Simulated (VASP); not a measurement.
# Infrared lines of CuI

Marshite (CuI), cubic, space group F4̄3m (No. 216), with a = 5.939 Å. The modes were computed with PBEsol in VASP (6 × 6 × 6 k-points), at the computed lattice constants. Each line is drawn with a width of 4 cm⁻¹, chosen for the plot; the lines are those of transverse modes, and the longitudinal ones of polar modes lie higher.

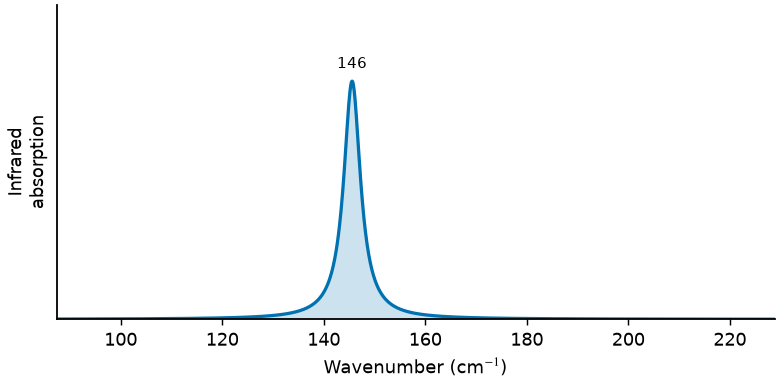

With two atoms in the primitive cell there are 3 optical modes. The two transverse ones lie at 145.6 cm⁻¹; the longitudinal one is lifted by its electric field.

The run (VASP, DFPT phonons and dielectric response, PBEsol, CuI, 2 atoms, k-mesh 6×6×6, cutoff 450 eV) took 3.7 min on 2 MPI ranks of AMD EPYC 7R43 (Zen 3), shared host.
